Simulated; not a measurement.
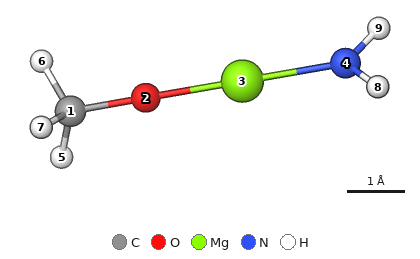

**Figure 1.** The structure as given in the input (ball-and-stick view, seen at a tilt; atoms are numbered from 1 in the order of the input). Sticks mark near contacts. Bond lengths as drawn: C–H 1.10 Å, C–O 1.37 Å, H–N 1.01 Å, Mg–N 1.88 Å and Mg–O 1.76 Å.

# Single-point calculation of CH₅MgNO

CH₅MgNO, computed with RKS r2SCAN0/cc-pVTZ-rifit.

Some settings of this run were made unusual or wrong on purpose. The geometry comes from this level: PBE0-D4/def2-TZVP. Figures and captions count atoms from 1; the log counts them from 0 in places.

**Input**
```yaml
crystal:
  periodic: [false, false, false]
  atoms:
    - {symbol: C, position_ang: [0.827753, 1.558800, -1.264994]}
    - {symbol: O, position_ang: [0.304262, 0.570703, -0.464951]}
    - {symbol: Mg, position_ang: [-0.356856, -0.700429, 0.560645]}
    - {symbol: N, position_ang: [-1.063194, -2.056879, 1.655237]}
    - {symbol: H, position_ang: [1.889665, 1.382367, -1.492051]}
    - {symbol: H, position_ang: [0.760478, 2.548661, -0.789812]}
    - {symbol: H, position_ang: [0.300126, 1.628207, -2.227770]}
    - {symbol: H, position_ang: [-1.521472, -2.899380, 1.343183]}
    - {symbol: H, position_ang: [-1.052161, -2.078350, 2.663514]}
basis:
  gaussian: {orbitals: cc-pVTZ-rifit}
hamiltonian: {xc: {name: r2SCAN0}}
output: {forces: true}
```

Hardware: 4 threads of Arm Neoverse N1, 23 GiB of memory available, shared host.

Run as:
```bash
dft run in.yaml --threads 4 --pin off --events-out ev --progress --plain --max-ram 10444MiB
```

**Log**
```
Functional definition: r2SCAN0
  name "r2SCAN0"
  cite "Bursch, Neugebauer, Ehlert & Grimme, J. Chem. Phys. 156, 134105 (2022) doi:10.1063/5.0086040"
  cite "Furness, Kaplan, Ning, Perdew & Sun, J. Phys. Chem. Lett. 11, 8208 (2020) doi:10.1021/acs.jpclett.0c02405"
  cite "Furness, Kaplan, Ning, Perdew & Sun, J. Phys. Chem. Lett. 11, 9248 (2020) doi:10.1021/acs.jpclett.0c03077"
  parent r2scan
  parameter a = 0.25
  parameter k0 = 0.174
  parameter k1 = 0.065
  parameter a1 = 4.9479
  exchange = (1 - a)*r2scan_x(k0 = k0, k1 = k1, a1 = a1) + a*exact_x
  correlation = r2scan_c
1475 factors; their error is unknown
mean field evaluation 1: about -10014.7176 eV, gradient 5.3e1 eV
mean field evaluation 2: about -10006.9393 eV, gradient 8.1e1 eV
mean field evaluation 4: about -10020.1970 eV, gradient 2.1e0 eV
mean field evaluation 8: about -10020.2099 eV, gradient 1.0e-1 eV
mean field evaluation 16: about -10020.2115 eV, gradient 1.0e-5 eV
mean field -10020.21145128 eV, -368.2359788911 hartree, gradient 1.2e-5 eV, S^2 0.000000; 0 other end points of the search recorded, 0 dependent functions left out
the calculation of the forces begins
reference -10020.21145763 eV, -368.2359791245 hartree; 19, 19 occupied and 496, 496 virtual orbitals, 1475 factors
Total energy: -10020.21145763 eV, -368.2359791245 hartree
Atom 0 at     0.827753     1.558800    -1.264994 Å, force    -0.109680    -0.213463     0.171771 eV/Å
Atom 1 at     0.304262     0.570703    -0.464951 Å, force    -0.071868    -0.164353     0.128676 eV/Å
Atom 2 at    -0.356856    -0.700429     0.560645 Å, force     0.103298     0.206788    -0.165493 eV/Å
Atom 3 at    -1.063194    -2.056879     1.655237 Å, force     0.223779     0.425546    -0.344106 eV/Å
Atom 4 at     1.889665     1.382367    -1.492051 Å, force    -0.586490     0.026139     0.170842 eV/Å
Atom 5 at     0.760478     2.548661    -0.789812 Å, force    -0.001016    -0.576018    -0.195380 eV/Å
Atom 6 at     0.300126     1.628207    -2.227770 Å, force     0.238198    -0.098072     0.550859 eV/Å
Atom 7 at    -1.521472    -2.899380     1.343183 Å, force     0.257378     0.468731     0.278897 eV/Å
Atom 8 at    -1.052161    -2.078350     2.663514 Å, force    -0.053599    -0.075298    -0.596067 eV/Å
Dipole moment:    -0.078676    -0.153580     0.123552 e Å
```

**Outcome**

| quantity | value |
| --- | --- |
| outcome | converged |
| total energy | −10020.2115 eV |
| SCF solution under orbital rotations | stable |
| largest force (length of the vector) | 0.611 eV/Å |
| dipole moment | 1.02 D |
| wall time | 21 s (CPU time 76 s) |
| peak memory | 2.1 GiB |

**What went wrong**

This input holds a deliberate fault: basis. The program still converged, but the numbers can't be taken as results for the intended system.
